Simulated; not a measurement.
# SrTiO$_{3}$: geometry relaxation (part 1 of 3)

SrTiO$_{3}$ (P1, 35 atoms in the cell), computed with DFT PBE, scalar-relativistic, plane waves, PAW, no spin polarisation.

The structure derives from a Materials Project entry. It belongs to a series of runs on one base structure; here: the perfect supercell shaken and relaxed.

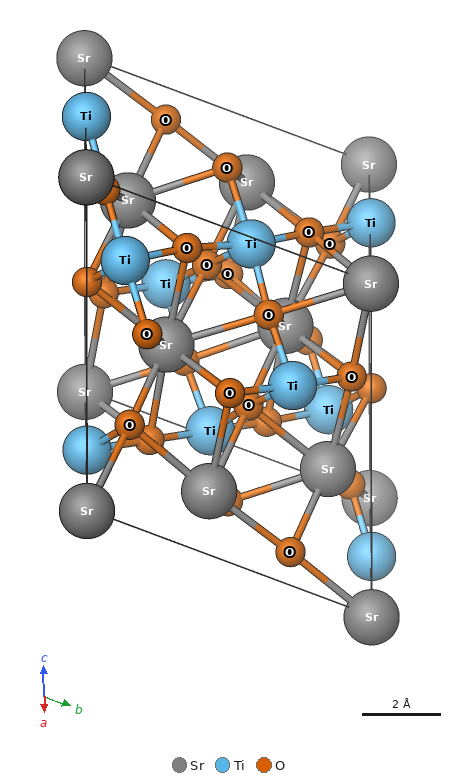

*The starting structure (ball-and-stick view of the cell of the calculation, seen at an oblique angle).*

Input file:
```yaml
crystal:
  lattice:
    - [3.9364351354, -3.9364351354, 3.9364351354]
    - [-7.8728702709, 0.0, 3.9364351354]
    - [0.0, -3.9364351354, -7.8728702709]
  atoms:
    - { symbol: Sr, position: [0.5699333632, 0.2823421477, 0.4302670912] }
    - { symbol: Sr, position: [0.8561428851, 0.4302458833, 0.1402990937] }
    - { symbol: Sr, position: [0.1462601927, 0.5695334232, 0.8563200415] }
    - { symbol: Sr, position: [0.7108483212, 0.8490693198, 0.2881752106] }
    - { symbol: Sr, position: [-0.0010015412, 0.999685767, 0.9946584178] }
    - { symbol: Sr, position: [0.2959659201, 0.1498133346, 0.7223877728] }
    - { symbol: Sr, position: [0.4182464091, 0.7021319253, 0.5660627341] }
    - { symbol: Ti, position: [0.0646168202, 0.2842774479, 0.4325103432] }
    - { symbol: Ti, position: [0.356344614, 0.4370178365, 0.1451335608] }
    - { symbol: Ti, position: [0.6449821223, 0.5808899671, 0.8539830615] }
    - { symbol: Ti, position: [0.209288257, 0.8548579675, 0.2888734161] }
    - { symbol: Ti, position: [0.510824603, 1.0031930454, 0.0039374678] }
    - { symbol: Ti, position: [0.7746583155, 0.1371397902, 0.7092073654] }
    - { symbol: Ti, position: [0.931493068, 0.724049491, 0.5771430055] }
    - { symbol: O, position: [0.3617836365, 0.4270226683, 0.6404519015] }
    - { symbol: O, position: [0.6482859104, 0.5705390774, 0.3674926013] }
    - { symbol: O, position: [0.9234230241, 0.7153740177, 0.0724850341] }
    - { symbol: O, position: [0.5056132537, 0.0043060855, 0.5062856758] }
    - { symbol: O, position: [0.7820103527, 0.1516478841, 0.2240560531] }
    - { symbol: O, position: [0.067363223, 0.2856511551, 0.9263226277] }
    - { symbol: O, position: [0.2184336208, 0.86156613, 0.7919756253] }
    - { symbol: O, position: [0.2187074456, 0.3483755422, 0.2775657093] }
    - { symbol: O, position: [0.4929248815, 0.498635989, 0.0022675117] }
    - { symbol: O, position: [0.785993603, 0.6418270843, 0.7114918335] }
    - { symbol: O, position: [0.357013988, 0.9295136455, 0.1412628444] }
    - { symbol: O, position: [0.6344743348, 0.0681048874, 0.8478935618] }
    - { symbol: O, position: [0.928260427, 0.2131807306, 0.5674323365] }
    - { symbol: O, position: [0.0765365765, 0.7829357458, 0.427326942] }
    - { symbol: O, position: [0.1415194769, 0.0651406105, 0.361808173] }
    - { symbol: O, position: [0.4320903521, 0.2231865263, 0.076328253] }
    - { symbol: O, position: [0.6967835257, 0.3554722307, 0.7885097425] }
    - { symbol: O, position: [0.2740834272, 0.636735512, 0.2063320734] }
    - { symbol: O, position: [0.5710293932, 0.7852564122, 0.9270773786] }
    - { symbol: O, position: [0.8508055154, 0.9320451305, 0.6417373021] }
    - { symbol: O, position: [-0.0107556914, 0.5036087386, 0.5050363236] }
basis:
  ecutwfc: 420
  xc_grid: 2
kpoints:
  mp_grid: { grid: [3, 3, 3], shift: [0.0, 0.0, 0.0] }
hamiltonian:
  xc: pbe
scf:
  occupations: { method: gaussian, width: 0.02 }
output:
  forces: true
  stress: false
  eigenvalues: true
relax:
  adjacent_minimum: "off"
  f_tol: 0.03
  max_steps: 25
```

Run on 8 threads of Arm Neoverse V1, 24 GiB of memory available, shared host.

Launch command:
```bash
dft run input.yaml --threads 8 --pin off --max-ram 16384MiB --backend cpu --events-out ev --progress --plain --runs-dir out
```

The program's output:
```
Engine: dft, aarch64-unknown-linux-gnu
Pseudopotentials: kind: paw
Pseudopotential: Sr, paw, valence charge 10, recommended cutoff 420 eV (normal), Sr.paw
Pseudopotential: Ti, paw, valence charge 12, recommended cutoff 420 eV (normal), Ti.paw
Pseudopotential: O, paw, valence charge 6, recommended cutoff 420 eV (normal), O.paw
Functional definition: PBE
  parameter kappa = 0.804
  parameter beta = 0.06672455060314922
  exchange = pbe_x(kappa = kappa, mu = beta*pi^2/3)
  correlation = pbe_c(beta = beta)
Crystal: 35 atoms, lattice volume = 426.980 Å³
Basis set: ecut = 420 eV, 8365 PW (Γ), exchange–correlation on 96×120×120 points (8 copies of the dense FFT grid, shifted against one another)
Bands: 175, of which v1, the nominal top of the filled ones, is band 140 counted from 1 (139 counted from 0)
Symmetry: 1 space group operations
Space group: P1 (ITA 1), of the structure as read, at distance tolerance 7.5e-5 Å
k-points: 14 of 27 (time reversal used)
Non-local potential: Sr, projectors of the file, l = 0: 3, l = 1: 2, l = 2: 2
Non-local potential: Ti, projectors of the file, l = 0: 3, l = 1: 2, l = 2: 3, l = 3: 1
Non-local potential: O, projectors of the file, l = 0: 2, l = 1: 2, l = 2: 1
PAW form: soft (Blöchl's): semilocal exchange-correlation on the pseudo side does not see the compensation charge
PAW one-centre angular grid: Sr, 110 points (default); XC on 64 Gauss nodes
PAW one-centre angular grid: Ti, 590 points (default); XC on 64 Gauss nodes
PAW one-centre angular grid: O, 110 points (default); XC on 64 Gauss nodes
Initial density: superposition of atomic densities (neutral atoms: chi_scale 0, normalization atom), corrected by the library's trained network
Initial wavefunctions: pseudopotential atomic-orbital guess
Functional: x = pbe(κ = 0.804, μ = 0.2195149727645171), c = pbe(β = 0.06672455060314922)
SCF iter   1: F=—  HF=-54280.602856 eV  |F-HF|=—  |Δ(HF+E_count)|=         —  Δρ=1.91e-3  dr2=9.54e-3  ethr=1.77e-3  ⟨swp⟩=7.2  Hψ=10962  notcnv=0  defer=52
preconditioner: auto → Resta (q_TF=auto, 2.543 Å⁻¹)  ε∞=5.7  [insulator: Δε(μ)=1.828 eV  Ē_g=12.007 eV  σ=0.020 eV  W_gap=1.00  n_scr=108 (ndim 8)  ℏωp=26.0 eV  f_vac=0.001  D(μ)=0.00/eV (n_scr^D=0)  ε∞_Penn≈5.7]
SCF iter   2: F=—  HF=-54280.605087 eV  |F-HF|=—  |Δ(HF+E_count)|=   2.23e-3  Δρ=8.86e-4  dr2=1.63e-3  ethr=3.41e-6  ⟨swp⟩=3.0  Hψ=4663  notcnv=0  defer=388
SCF iter   3: F=—  HF=-54280.606062 eV  |F-HF|=—  |Δ(HF+E_count)|=   9.75e-4  Δρ=1.82e-4  dr2=1.69e-4  ethr=5.81e-7  ⟨swp⟩=2.0  Hψ=2848  notcnv=0  defer=388
iter 4 did not close the SCF: its close was put off for the readings that it lacked (scf_convergence_deferred on its scf_iter line)
SCF iter   4: F=-54280.606057 eV  HF=-54280.606069 eV  |F-HF|=1.19e-5  |Δ(HF+E_count)|=   6.83e-6  Δρ=4.72e-5  dr2=1.87e-5  ethr=6.03e-8  ⟨swp⟩=2.0  Hψ=2887  notcnv=0  defer=388
iter 5 did not close the SCF: its close was put off for the readings that it lacked (scf_convergence_deferred on its scf_iter line)
SCF iter   5: F=-54280.606067 eV  HF=-54280.606068 eV  |F-HF|=9.72e-7  |Δ(HF+E_count)|=   1.63e-6  Δρ=2.38e-5  dr2=1.93e-6  ethr=6.69e-9  ⟨swp⟩=2.4  Hψ=3540  notcnv=0  defer=388
SCF iter   6: F=-54280.606067 eV  HF=-54280.606067 eV  |F-HF|=4.56e-9  |Δ(HF+E_count)|=   1.91e-7  Δρ=3.83e-6  dr2=5.20e-8  ethr=6.90e-10  ⟨swp⟩=11.9  Hψ=12443  notcnv=0
SCF 1 converged in 6 iterations: F = -54280.606067 eV  dr2 = 5.20e-8
  greatest PAW one-centre occupation: 0.999 electrons in one spin orbital (limit 2), on the Ti atom at site 12 (counted from 0), in its partial waves of l = 0
relax step   1: F+E_penalty+E_count = -54280.60606732 eV  Δ(F+E_penalty+E_count) = +0.000e0 eV  max|allowed force component| = 1.707e0 eV/Å  Δτ_max = 0.0000 Å  (6 SCF iters, dr2 threshold 2.25e-5 eV, accepted)
Initial density: handed on by an earlier stage of this run
Initial wavefunctions: those handed on with the density
iter 1 solved again at ethr=2.60e-4 eV; its pass at ethr=3.10e-3 eV (dr2=7.27e-1 eV) is discarded
SCF iter   1: F=—  HF=-54281.350854 eV  |F-HF|=—  |Δ(HF+E_count)|=         —  Δρ=1.08e-2  dr2=7.37e-1  ethr=2.60e-4  ⟨swp⟩=1.8  Hψ=7817  notcnv=0  defer=408
preconditioner: auto → Resta (q_TF=auto, 2.543 Å⁻¹)  ε∞=5.7  [insulator: Δε(μ)=1.869 eV  Ē_g=12.056 eV  σ=0.020 eV  W_gap=1.00  n_scr=108 (ndim 8)  ℏωp=26.0 eV  f_vac=0.001  D(μ)=0.00/eV (n_scr^D=0)  ε∞_Penn≈5.7]
SCF iter   2: F=—  HF=-54281.213077 eV  |F-HF|=—  |Δ(HF+E_count)|=   1.38e-1  Δρ=5.27e-3  dr2=2.09e-1  ethr=2.60e-4  ⟨swp⟩=2.8  Hψ=3312  notcnv=0  defer=408
SCF iter   3: F=—  HF=-54281.155802 eV  |F-HF|=—  |Δ(HF+E_count)|=   5.73e-2  Δρ=1.13e-3  dr2=8.44e-3  ethr=7.47e-5  ⟨swp⟩=3.3  Hψ=3384  notcnv=0  defer=408
SCF iter   4: F=—  HF=-54281.154015 eV  |F-HF|=—  |Δ(HF+E_count)|=   1.79e-3  Δρ=4.16e-4  dr2=6.82e-4  ethr=3.01e-6  ⟨swp⟩=2.3  Hψ=3943  notcnv=0  defer=408
iter 5 did not close the SCF: its close was put off for the readings that it lacked (scf_convergence_deferred on its scf_iter line)
SCF iter   5: F=-54281.154109 eV  HF=-54281.154109 eV  |F-HF|=7.82e-7  |Δ(HF+E_count)|=   9.46e-5  Δρ=9.78e-5  dr2=4.42e-5  ethr=2.43e-7  ⟨swp⟩=2.0  Hψ=3536  notcnv=0  defer=408
SCF iter   6: F=-54281.154123 eV  HF=-54281.154125 eV  |F-HF|=2.27e-6  |Δ(HF+E_count)|=   1.53e-5  Δρ=4.43e-5  dr2=6.39e-6  ethr=1.58e-8  ⟨swp⟩=12.2  Hψ=13644  notcnv=0
SCF 2 converged in 6 iterations: F = -54281.154123 eV  dr2 = 6.39e-6
  greatest PAW one-centre occupation: 0.999 electrons in one spin orbital (limit 2), on the Ti atom at site 13 (counted from 0), in its partial waves of l = 0
relax step   2: F+E_penalty+E_count = -54281.15412255 eV  Δ(F+E_penalty+E_count) = -5.481e-1 eV  max|allowed force component| = 7.382e-1 eV/Å  Δτ_max = 0.1953 Å  (6 SCF iters, dr2 threshold 1.00e-4 eV, accepted)
SCF iter   1: F=—  HF=-54281.649001 eV  |F-HF|=—  |Δ(HF+E_count)|=         —  Δρ=9.53e-3  dr2=9.06e-1  ethr=1.82e-3  ⟨swp⟩=5.2  Hψ=5435  notcnv=0  defer=397
preconditioner: auto → Resta (q_TF=auto, 2.543 Å⁻¹)  ε∞=5.7  [insulator: Δε(μ)=1.856 eV  Ē_g=12.039 eV  σ=0.020 eV  W_gap=1.00  n_scr=108 (ndim 8)  ℏωp=26.0 eV  f_vac=0.000  D(μ)=0.00/eV (n_scr^D=0)  ε∞_Penn≈5.7]
SCF iter   2: F=—  HF=-54281.489524 eV  |F-HF|=—  |Δ(HF+E_count)|=   1.59e-1  Δρ=4.86e-3  dr2=2.86e-1  ethr=3.24e-4  ⟨swp⟩=2.0  Hψ=2893  notcnv=0  defer=412
SCF iter   3: F=—  HF=-54281.412463 eV  |F-HF|=—  |Δ(HF+E_count)|=   7.71e-2  Δρ=1.24e-3  dr2=1.13e-2  ethr=1.02e-4  ⟨swp⟩=3.3  Hψ=3381  notcnv=0  defer=412
SCF iter   4: F=—  HF=-54281.409923 eV  |F-HF|=—  |Δ(HF+E_count)|=   2.54e-3  Δρ=4.83e-4  dr2=9.63e-4  ethr=4.05e-6  ⟨swp⟩=2.0  Hψ=3902  notcnv=0  defer=412
SCF iter   5: F=—  HF=-54281.409972 eV  |F-HF|=—  |Δ(HF+E_count)|=   4.97e-5  Δρ=1.43e-4  dr2=6.45e-5  ethr=3.44e-7  ⟨swp⟩=2.0  Hψ=3508  notcnv=0  defer=412
SCF iter   6: F=-54281.409996 eV  HF=-54281.409995 eV  |F-HF|=7.39e-7  |Δ(HF+E_count)|=   2.26e-5  Δρ=4.85e-5  dr2=7.82e-6  ethr=1.22e-8  ⟨swp⟩=13.9  Hψ=12604  notcnv=0
SCF 3 converged in 6 iterations: F = -54281.409996 eV  dr2 = 7.82e-6
  greatest PAW one-centre occupation: 0.999 electrons in one spin orbital (limit 2), on the Ti atom at site 10 (counted from 0), in its partial waves of l = 0
relax step   3: F+E_penalty+E_count = -54281.40999584 eV  Δ(F+E_penalty+E_count) = -2.559e-1 eV  max|allowed force component| = 1.043e-1 eV/Å  Δτ_max = 0.2000 Å  (6 SCF iters, dr2 threshold 3.41e-5 eV, accepted)
SCF iter   1: F=—  HF=-54281.421548 eV  |F-HF|=—  |Δ(HF+E_count)|=         —  Δρ=1.72e-3  dr2=8.90e-3  ethr=9.16e-5  ⟨swp⟩=3.0  Hψ=4035  notcnv=0  defer=412
preconditioner: auto → Resta (q_TF=auto, 2.543 Å⁻¹)  ε∞=5.7  [insulator: Δε(μ)=1.923 eV  Ē_g=12.024 eV  σ=0.020 eV  W_gap=1.00  n_scr=108 (ndim 8)  ℏωp=26.0 eV  f_vac=0.000  D(μ)=0.00/eV (n_scr^D=0)  ε∞_Penn≈5.7]
SCF iter   2: F=—  HF=-54281.419983 eV  |F-HF|=—  |Δ(HF+E_count)|=   1.56e-3  Δρ=9.38e-4  dr2=2.87e-3  ethr=3.18e-6  ⟨swp⟩=2.0  Hψ=4298  notcnv=0  defer=412
SCF iter   3: F=—  HF=-54281.419233 eV  |F-HF|=—  |Δ(HF+E_count)|=   7.51e-4  Δρ=1.24e-4  dr2=4.41e-5  ethr=1.03e-6  ⟨swp⟩=2.0  Hψ=3437  notcnv=0  defer=412
SCF iter   4: F=—  HF=-54281.418344 eV  |F-HF|=—  |Δ(HF+E_count)|=   8.89e-4  Δρ=2.80e-5  dr2=2.76e-6  ethr=1.57e-8  ⟨swp⟩=2.9  Hψ=3937  notcnv=0  defer=412
SCF iter   5: F=—  HF=-54281.418345 eV  |F-HF|=—  |Δ(HF+E_count)|=   1.05e-6  Δρ=8.31e-6  dr2=3.02e-7  ethr=9.87e-10  ⟨swp⟩=2.0  Hψ=3733  notcnv=0  defer=412
SCF iter   6: F=-54281.418345 eV  HF=-54281.418345 eV  |F-HF|=1.08e-8  |Δ(HF+E_count)|=   9.08e-8  Δρ=3.28e-6  dr2=3.31e-8  ethr=3.57e-11  ⟨swp⟩=13.0  Hψ=11612  notcnv=0
SCF 4 converged in 6 iterations: F = -54281.418345 eV  dr2 = 3.31e-8
relax step   4: F+E_penalty+E_count = -54281.41834532 eV  Δ(F+E_penalty+E_count) = -8.349e-3 eV  max|allowed force component| = 1.141e-1 eV/Å  Δτ_max = 0.0153 Å  (6 SCF iters, accepted)
SCF iter   1: F=—  HF=-54281.533345 eV  |F-HF|=—  |Δ(HF+E_count)|=         —  Δρ=8.67e-3  dr2=2.59e-1  ethr=7.43e-4  ⟨swp⟩=4.0  Hψ=5048  notcnv=0  defer=403
preconditioner: auto → Resta (q_TF=auto, 2.543 Å⁻¹)  ε∞=5.6  [insulator: Δε(μ)=2.178 eV  Ē_g=12.091 eV  σ=0.020 eV  W_gap=1.00  n_scr=108 (ndim 8)  ℏωp=26.0 eV  f_vac=0.000  D(μ)=0.00/eV (n_scr^D=0)  ε∞_Penn≈5.6]
SCF iter   2: F=—  HF=-54281.484972 eV  |F-HF|=—  |Δ(HF+E_count)|=   4.84e-2  Δρ=4.72e-3  dr2=8.32e-2  ethr=9.24e-5  ⟨swp⟩=2.0  Hψ=2915  notcnv=0  defer=403
SCF iter   3: F=—  HF=-54281.465289 eV  |F-HF|=—  |Δ(HF+E_count)|=   1.97e-2  Δρ=5.88e-4  dr2=9.82e-4  ethr=2.97e-5  ⟨swp⟩=2.7  Hψ=3543  notcnv=0  defer=403
SCF iter   4: F=—  HF=-54281.465579 eV  |F-HF|=—  |Δ(HF+E_count)|=   2.90e-4  Δρ=1.27e-4  dr2=7.55e-5  ethr=3.51e-7  ⟨swp⟩=2.1  Hψ=3469  notcnv=0  defer=403
SCF iter   5: F=—  HF=-54281.464691 eV  |F-HF|=—  |Δ(HF+E_count)|=   8.88e-4  Δρ=3.50e-5  dr2=6.58e-6  ethr=2.70e-8  ⟨swp⟩=2.0  Hψ=3796  notcnv=0  defer=403
SCF iter   6: F=—  HF=-54281.464694 eV  |F-HF|=—  |Δ(HF+E_count)|=   2.52e-6  Δρ=1.42e-5  dr2=5.75e-7  ethr=2.35e-9  ⟨swp⟩=2.0  Hψ=3700  notcnv=0  defer=403
SCF iter   7: F=-54281.464694 eV  HF=-54281.464694 eV  |F-HF|=1.06e-8  |Δ(HF+E_count)|=   1.89e-8  Δρ=2.89e-6  dr2=3.00e-8  ethr=3.57e-11  ⟨swp⟩=14.9  Hψ=13277  notcnv=0
SCF 5 converged in 7 iterations: F = -54281.464694 eV  dr2 = 3.00e-8
relax step   5: F+E_penalty+E_count = -54281.46469391 eV  Δ(F+E_penalty+E_count) = -4.635e-2 eV  max|allowed force component| = 2.493e-2 eV/Å  Δτ_max = 0.0758 Å  (7 SCF iters, accepted)
```

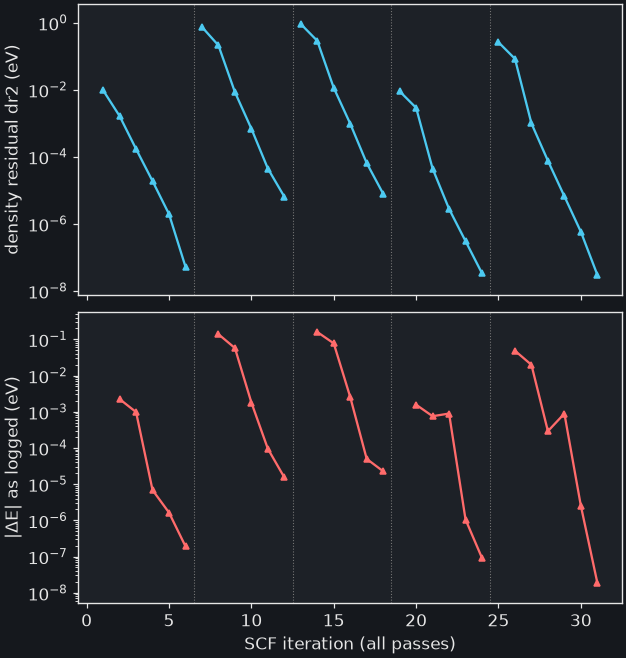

*Convergence of the self-consistent field: density residual dr2 and size of the energy change against the SCF iteration. The dotted lines part the SCF passes of the relaxation: geometry steps, rejected trials and re-solves on a re-selected basis.*

The 5 passes take 6 to 7 iterations each, 31 in all.

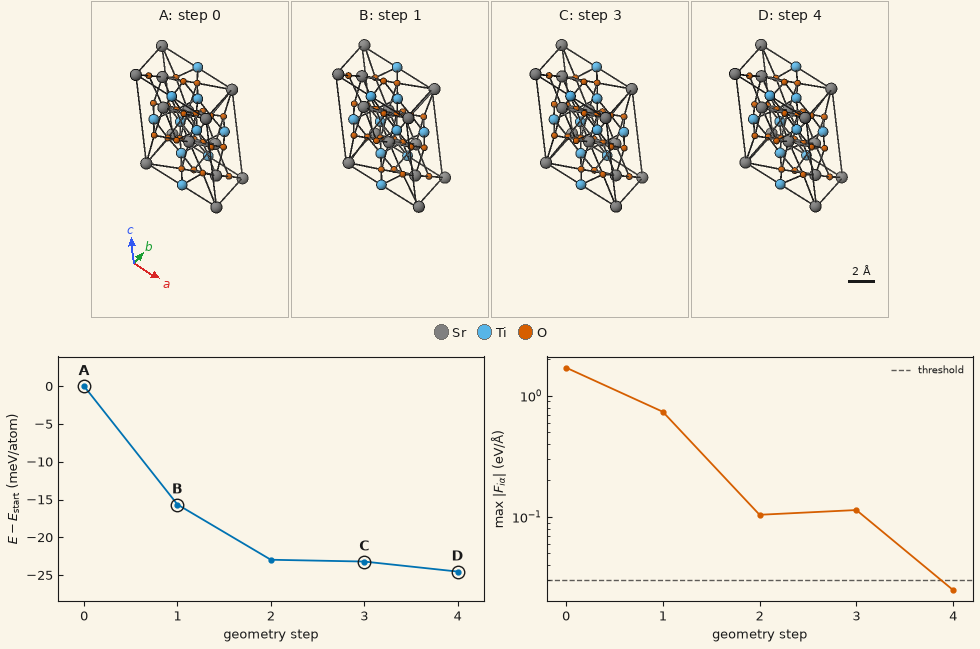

*Frames of the relaxation (ball-and-stick view of the cell of the calculation, seen slightly off an axis) above the curves, on which the letters mark them (the first geometry is step 0 here and step 1 in the log).*

Run time: the PBE relaxation behind this (35 atoms in its input) took 2.1 min on 8 threads of Arm Neoverse V1. The machine was shared, and the program was a development build.
